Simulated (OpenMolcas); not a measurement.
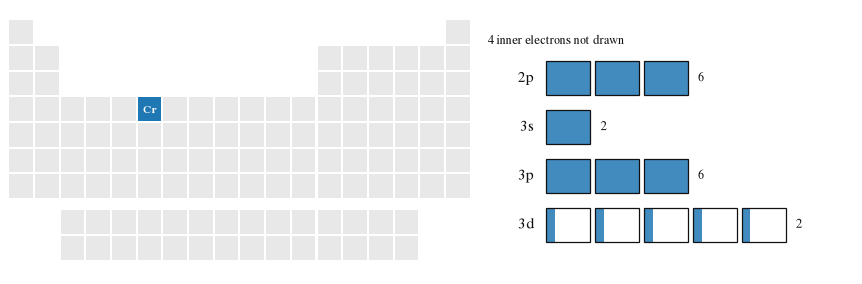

Figure 1. Left, the place of chromium in the periodic table; right, the outer shells of the leading configuration of the lowest level: a box for each of the 2l + 1 orbitals, shaded by the share of the shell that is filled, with the electron count at the right.

Run report: Cr⁴⁺, multiconfigurational calculation

Cr⁴⁺, among 8 point charges of −1.6 e at 1.75 Å, cube (Oh), whose field is part of the energies. Computed at this level: state-averaged CASSCF, active space 2 electrons in the shell 3d, basis ANO-RCC-VDZP, DKH2 scalar Hamiltonian, spin-orbit coupling by RASSI with atomic mean-field integrals (OpenMolcas).

**Summary**

| quantity | value |
| --- | --- |
| outcome | converged |
| energy of the lowest spin-free term | −1061.50790 hartree |
| energy of the lowest spin-orbit level | −1061.50816 hartree |
| largest spread among components of a term | 0.0 cm⁻¹ |
| hardware | 1 thread of Arm Neoverse V1, 24 GiB of memory available, shared host |
| wall time | 4.9 s |

**Notes**

Without dynamic correlation the splittings between terms come out too large, often by 20 to 50 %. To bear in mind: point charges lack covalency, field too small at true ligand charges.

**Input**
```
&GATEWAY
Coord
1

Cr 0.0 0.0 0.0
Basis=ANO-RCC-VDZP
Group=XYZ
NoMove
AngMom=0.0 0.0 0.0
AMFI
XField
4 Angstrom 0
1.010363 1.010363 1.010363 -1.600000
1.010363 1.010363 -1.010363 -1.600000
1.010363 -1.010363 1.010363 -1.600000
1.010363 -1.010363 -1.010363 -1.600000
&SEWARD
&RASSCF
FileOrb=start.orb
Symmetry=1
Spin=3
nActEl=2 0 0
Inactive=3 6
Ras2=5 0
CIRoot=10 10 1
SDav=10
CIMx=300
Iter=120 100
PrWF=0.3
OrbListing=Nothing
MaxOrb=0
>>> COPY $Project.JobIph JOB001
&RASSCF
FileOrb=start.orb
Symmetry=1
Spin=1
nActEl=2 0 0
Inactive=3 6
Ras2=5 0
CIRoot=15 15 1
SDav=15
CIMx=300
Iter=120 100
PrWF=0.3
OrbListing=Nothing
MaxOrb=0
>>> COPY $Project.JobIph JOB002
&RASSI
NrOfJobIphs=2 10 15
1 2 3 4 5 6 7 8 9 10
1 2 3 4 5 6 7 8 9 10 11 12 13 14 15
IphNames
JOB001
JOB002
EJob
SpinOrbit
DIPRint=1.0
SOCoupling=1000.0
Subsets=2
Property=9
'ANGMOM' 1 'ANGMOM' 2 'ANGMOM' 3 'MLTPL  1' 1 'MLTPL  1' 2 'MLTPL  1' 3
'AMFI' 1 'AMFI' 2 'AMFI' 3
SOProperty=3
'ANGMOM' 1 'ANGMOM' 2 'ANGMOM' 3
```

The file start.orb holds starting orbitals from an earlier step. A driver script formed the levels outside the program, from RASSI's spin-orbit matrix and the active-space energies, averaged over the components of each term or state.

Run as:
```bash
OMP_NUM_THREADS=1 MOLCAS_MEM=1689 MOLCAS_PROJECT=a pymolcas a.inp > a.log  # once for each step of the input, in one work folder
```

**Output (extracts)**
```
--- SEWARD ---
Basis set label: CR.ANO-RCC...5S4P2D1F.

      Electronic valence basis set:
      ------------------
      Associated Effective Charge  24.000000 au
      Associated Actual Charge     24.000000 au
      Nuclear Model: Point charge

      Shell  nPrim  nBasis  Cartesian Spherical Contaminant
         s      21       5        X
         p      15       4        X
         d      10       2                 X
         f       6       1                 X
                  Relativistic Douglas-Kroll-Hess integrals:
                    - DKH order of Hamiltonian: 2
                    - DKH order of Properties : 0
                  Atomic mean-field integrals
--- RASSCF ---
Wave function specifications:
      -----------------------------

      Number of closed shell electrons          18
      Number of electrons in active shells       2
      Max number of holes in RAS1 space          0
      Max nr of electrons in RAS3 space          0
      Number of inactive orbitals                9
      Number of active orbitals                  5
      Number of secondary orbitals              20
      Spin quantum number                      1.0
      State symmetry                             1
Orbital specifications:
      -----------------------

      Symmetry species                           1   2
                                                ag  au
      Frozen orbitals                            0   0
      Inactive orbitals                          3   6
      Active orbitals                            5   0
      RAS1 orbitals                              0   0
      RAS2 orbitals                              5   0
      RAS3 orbitals                              0   0
      Secondary orbitals                         7  13
      Deleted orbitals                           0   0
      Number of basis functions                 15  19
      Number of CSFs                            10
      Number of root(s) required                10
      Iter CI   SX   CI       RASSCF       Energy    max ROT     max BLB   max BLB  Level Ln srch  Step   QN
          iter iter root      energy       change     param      element    value   shift minimum  type update
 Nr of preliminary CI iterations:   1
      Total energies have been shifted. Add                -1000.00 au
        1   1    6    0   -61.03235100    0.00E+00  -2.87E-01*   4  10 2 -5.97E-01*  0.06   0.00    SX    NO
        2   1    6    0   -61.44581555   -4.13E-01* -2.63E-02    5  11 2  1.69E-01*  0.33   0.00    SX    NO
        3   1    5    0   -61.45684436   -1.10E-02* -1.40E-02    3  12 2  1.51E-02*  0.28   0.00    SX    NO
        4   1    5    0   -61.45731299   -4.69E-04*  2.11E-03    5  11 2  7.51E-03*  0.29   0.00    SX    NO
        5   1    5    0   -61.45733927   -2.63E-05* -6.07E-04    6  12 2 -1.15E-03*  0.29   0.82    QN   YES
        6   1    4    0   -61.45734089   -1.62E-06* -3.49E-05    3  10 1  6.29E-05   0.29   1.02    QN   YES
        7   1    3    0   -61.45734089   -5.11E-09  -3.19E-06    3  10 1  1.19E-05   0.29   1.12    QN   YES
      Convergence after  7 iterations
        8   1    3    0   -61.45734089   -7.46E-11  -3.19E-06    3  10 1  3.92E-07   0.29   1.12    QN   YES
      Natural orbitals and occupation numbers for root  1
      sym 1:   0.000000  -0.000000   1.000000   0.000000   1.000000
      Natural orbitals and occupation numbers for root  2
      sym 1:  -0.000000   0.069459   0.069459   0.930541   0.930541
      Natural orbitals and occupation numbers for root  3
      sym 1:   0.820668   0.179332   0.820668   0.000000   0.179332
::    RASSCF root number  1 Total energy:  -1061.50790032
::    RASSCF root number  2 Total energy:  -1061.48751551
::    RASSCF root number  3 Total energy:  -1061.48751551
::    RASSCF root number  4 Total energy:  -1061.48751551
::    RASSCF root number  5 Total energy:  -1061.47195846
::    RASSCF root number  6 Total energy:  -1061.47195846
::    RASSCF root number  7 Total energy:  -1061.47195846
::    RASSCF root number  8 Total energy:  -1061.39569558
::    RASSCF root number  9 Total energy:  -1061.39569558
::    RASSCF root number 10 Total energy:  -1061.39569558
--- RASSCF ---
Wave function specifications:
      -----------------------------

      Number of closed shell electrons          18
      Number of electrons in active shells       2
      Max number of holes in RAS1 space          0
      Max nr of electrons in RAS3 space          0
      Number of inactive orbitals                9
      Number of active orbitals                  5
      Number of secondary orbitals              20
      Spin quantum number                      0.0
      State symmetry                             1
Orbital specifications:
      -----------------------

      Symmetry species                           1   2
                                                ag  au
      Frozen orbitals                            0   0
      Inactive orbitals                          3   6
      Active orbitals                            5   0
      RAS1 orbitals                              0   0
      RAS2 orbitals                              5   0
      RAS3 orbitals                              0   0
      Secondary orbitals                         7  13
      Deleted orbitals                           0   0
      Number of basis functions                 15  19
      Number of CSFs                            15
      Number of root(s) required                15
      Iter CI   SX   CI       RASSCF       Energy    max ROT     max BLB   max BLB  Level Ln srch  Step   QN
          iter iter root      energy       change     param      element    value   shift minimum  type update
 Nr of preliminary CI iterations:   1
      Total energies have been shifted. Add                -1000.00 au
        1   1    3    0   -61.37268503    0.00E+00   1.40E-02    5  12 1 -8.40E-03*  0.29   0.00    SX    NO
        2   1    5    0   -61.37332707   -6.42E-04*  8.04E-04    6  10 2 -7.77E-03*  0.27   0.00    SX    NO
        3   1    5    0   -61.37335301   -2.59E-05*  6.07E-04    1  10 2 -7.82E-04*  0.28   0.00    SX    NO
        4   1    4    0   -61.37335430   -1.29E-06* -7.28E-05    6  10 2 -3.73E-04*  0.28   0.00    SX    NO
        5   1    4    0   -61.37335437   -7.05E-08* -2.55E-05    6  10 2  6.11E-05   0.28   0.83    QN   YES
        6   1    3    0   -61.37335437   -4.36E-09  -2.08E-06    3  10 1 -3.82E-06   0.28   1.03    QN   YES
      Convergence after  6 iterations
        7   1    3    0   -61.37335437   -2.41E-11  -2.08E-06    3  10 1 -6.90E-07   0.28   1.03    QN   YES
      Natural orbitals and occupation numbers for root  1
      sym 1:   0.119694   0.092658   0.892960   0.001728   0.892960
      Natural orbitals and occupation numbers for root  2
      sym 1:   0.023026   0.050062   0.892960   0.140992   0.892960
      Natural orbitals and occupation numbers for root  3
      sym 1:   0.415549   0.396451   0.605648   0.000944   0.581408
::    RASSCF root number  1 Total energy:  -1061.42700379
::    RASSCF root number  2 Total energy:  -1061.42700379
::    RASSCF root number  3 Total energy:  -1061.40861549
::    RASSCF root number  4 Total energy:  -1061.40861549
::    RASSCF root number  5 Total energy:  -1061.40861549
::    RASSCF root number  6 Total energy:  -1061.38304500
::    RASSCF root number  7 Total energy:  -1061.37565486
::    RASSCF root number  8 Total energy:  -1061.37565486
::    RASSCF root number  9 Total energy:  -1061.37565486
::    RASSCF root number 10 Total energy:  -1061.36345518
::    RASSCF root number 11 Total energy:  -1061.36345518
::    RASSCF root number 12 Total energy:  -1061.35999698
::    RASSCF root number 13 Total energy:  -1061.35999698
::    RASSCF root number 14 Total energy:  -1061.35999698
::    RASSCF root number 15 Total energy:  -1061.20355067
--- RASSI ---
SPIN-FREE ENERGIES:
  (Shifted by EMIN (a.u.) =      -1061.5079003166)

 SF State       Relative EMIN(au)   Rel lowest level(eV)    D:o, cm**(-1)      L_eff

     1             0.0000000000        0.0000000000              0.0000         3.0
     2             0.0203848116        0.5546989814           4473.9490         3.0
     3             0.0203848116        0.5546989814           4473.9490         3.0
     4             0.0203848116        0.5546989814           4473.9490         3.0
     5             0.0359418608        0.9780278565           7888.3266         3.0
     6             0.0359418608        0.9780278565           7888.3266         3.0
     7             0.0359418608        0.9780278565           7888.3266         3.0
    11             0.0808965261        2.2013066175          17754.7352         2.4
    12             0.0808965261        2.2013066175          17754.7352         2.4
    13             0.0992848261        2.7016777503          21790.5006         2.1
    14             0.0992848261        2.7016777503          21790.5006         2.1
    15             0.0992848261        2.7016777503          21790.5006         2.1
    10             0.1122047410        3.0532465463          24626.0942         1.0
     8             0.1122047410        3.0532465463          24626.0942         1.0
     9             0.1122047410        3.0532465463          24626.0942         1.0
    16             0.1248553210        3.3974863644          27402.5755         4.0
    17             0.1322454570        3.5985822097          29024.5229         4.0
    18             0.1322454570        3.5985822097          29024.5229         4.0
    19             0.1322454570        3.5985822097          29024.5229         4.0
    20             0.1444451400        3.9305524952          31702.0438         3.8
    21             0.1444451400        3.9305524952          31702.0438         3.8
    22             0.1479033323        4.0246547015          32461.0293         3.9
    23             0.1479033323        4.0246547015          32461.0293         3.9
    24             0.1479033323        4.0246547015          32461.0293         3.9
    25             0.3043496495        8.2817758665          66797.0271         0.3
     Dipole printing threshold changed to   1.00000000E+00
Eigenvalues of complex Hamiltonian:
   -----------------------------------
  (Shifted by EMIN (a.u.) =      -1061.5079003166)

 SO State       Relative EMIN(au)   Rel lowest level(eV)    D:o, cm**(-1)     J-value

     1            -0.0002572180        0.0000000000              0.0000         2.5
     2            -0.0002572180        0.0000000000              0.0000         2.4
     3            -0.0002572180        0.0000000000              0.0000         2.5
     4             0.0196010933        0.5403721799           4358.3956         2.4
     5             0.0200398653        0.5523117720           4454.6949         2.6
     6             0.0200398653        0.5523117720           4454.6949         2.5
     7             0.0200398653        0.5523117720           4454.6949         2.5
     8             0.0202532255        0.5581175994           4501.5220         2.4
     9             0.0202532255        0.5581175994           4501.5220         2.5
    10             0.0206364236        0.5685449499           4585.6243         2.6
    11             0.0206364236        0.5685449499           4585.6243         2.6
    12             0.0206364236        0.5685449499           4585.6243         2.6
    13             0.0349401021        0.9577678730           7724.9189         2.3
    14             0.0349401021        0.9577678730           7724.9189         2.3
    15             0.0349401021        0.9577678730           7724.9189         2.3
    16             0.0351977203        0.9647780198           7781.4595         2.6
    17             0.0351977203        0.9647780198           7781.4595         2.5
    18             0.0371921297        1.0190486647           8219.1818         3.3
    19             0.0371921297        1.0190486647           8219.1818         3.3
    20             0.0371921297        1.0190486647           8219.1818         2.1
    21             0.0381793138        1.0459113113           8435.8436         3.2
    22             0.0808910346        2.2081564446          17809.9828         1.6
    23             0.0808910346        2.2081564446          17809.9828         2.0
    24             0.0989672208        2.7000345275          21777.2471         1.4
    25             0.0989672208        2.7000345275          21777.2471         1.7
    26             0.0989672208        2.7000345275          21777.2471         1.9
    27             0.1106454289        3.0178147607          24340.3175         0.2
    28             0.1114622890        3.0400426570          24519.5976         0.7
    29             0.1114622890        3.0400426570          24519.5976         0.7
    30             0.1114622890        3.0400426570          24519.5976         1.0
    31             0.1130453495        3.0831199252          24867.0392         2.0
    32             0.1130453495        3.0831199252          24867.0392         1.0
    33             0.1133162365        3.0904911370          24926.4921         1.8
    34             0.1133162365        3.0904911370          24926.4921         1.8
    35             0.1133162365        3.0904911370          24926.4921         1.0
    36             0.1248898956        3.4054264447          27466.6166         3.2
    37             0.1322697463        3.6062424135          29086.3066         2.0
    38             0.1322697463        3.6062424135          29086.3066         3.7
    39             0.1322697463        3.6062424135          29086.3066         3.6
    40             0.1444857496        3.9386567977          31767.4095         2.7
    41             0.1444857496        3.9386567977          31767.4095         3.3
Weights of the five most important spin-orbit-free states for each spin-orbit state.

 SO State  Total energy (au)           Spin-free states, spin, and weights
 -------------------------------------------------------------------------------------------------------
    1        -0.000257       1 1.0  0.9882    2 1.0  0.0054    4 1.0  0.0046    3 1.0  0.0016   15 0.0  0.0002
    2        -0.000257       1 1.0  0.9882    4 1.0  0.0053    3 1.0  0.0050    2 1.0  0.0013   13 0.0  0.0002
    3        -0.000257       1 1.0  0.9882    3 1.0  0.0050    2 1.0  0.0049    4 1.0  0.0016   14 0.0  0.0001
    4         0.019601       4 1.0  0.3333    3 1.0  0.3333    2 1.0  0.3333    5 1.0  0.0000    1 1.0  0.0000
    5         0.020040       4 1.0  0.4766    2 1.0  0.4656    3 1.0  0.0358    1 1.0  0.0116    7 1.0  0.0049
    6         0.020040       4 1.0  0.4836    3 1.0  0.4627    2 1.0  0.0317    1 1.0  0.0116    5 1.0  0.0049
    7         0.020040       2 1.0  0.4807    3 1.0  0.4795    4 1.0  0.0177    1 1.0  0.0116    7 1.0  0.0049
    8         0.020253       4 1.0  0.4833    3 1.0  0.2661    2 1.0  0.2181    6 1.0  0.0166    7 1.0  0.0146
    9         0.020253       2 1.0  0.4270    3 1.0  0.3789    4 1.0  0.1617    5 1.0  0.0208    7 1.0  0.0063
   10         0.020636       2 1.0  0.3737    3 1.0  0.3565    4 1.0  0.2619    6 1.0  0.0032    5 1.0  0.0026
   11         0.020636       4 1.0  0.5144    3 1.0  0.2576    2 1.0  0.2200    5 1.0  0.0035    6 1.0  0.0024
   12         0.020636       2 1.0  0.3983    3 1.0  0.3780    4 1.0  0.2157    7 1.0  0.0038    6 1.0  0.0024
```

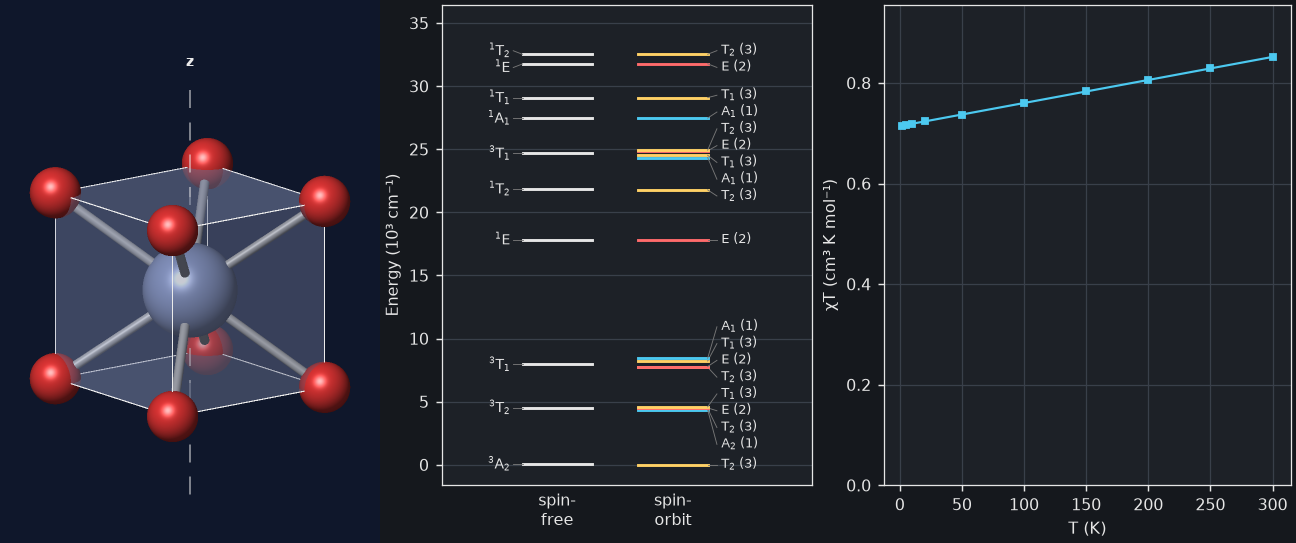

Figure 2. Cr⁴⁺ (3d²) among 8 point charges of −1.6 e at 1.75 Å, arranged as: cube (Oh), with its levels and susceptibility. Labels give the representation in O, Td, D4 or D3 as the site allows (double group for half-integer spin) where it could be assigned and, in brackets, the degeneracy; spin-free states, where drawn, share the zero of the spin-orbit levels. Powder susceptibility by Van Vleck's formula. The ground level is T₂, 3-fold degenerate, 100 % from states of spin multiplicity 3. The next level lies at 4,360 cm⁻¹ (A₂). The lowest spin-free state is ³A₂, from the free-ion F term; of the same spin there follow at 4,470 cm⁻¹ (³T₂), 7,890 cm⁻¹ (³T₁) and 24,600 cm⁻¹ (³T₁) above it. χT is 0.715 cm³ K mol⁻¹ at 2 K and 0.852 at 300 K, an effective moment of 2.61 μB.
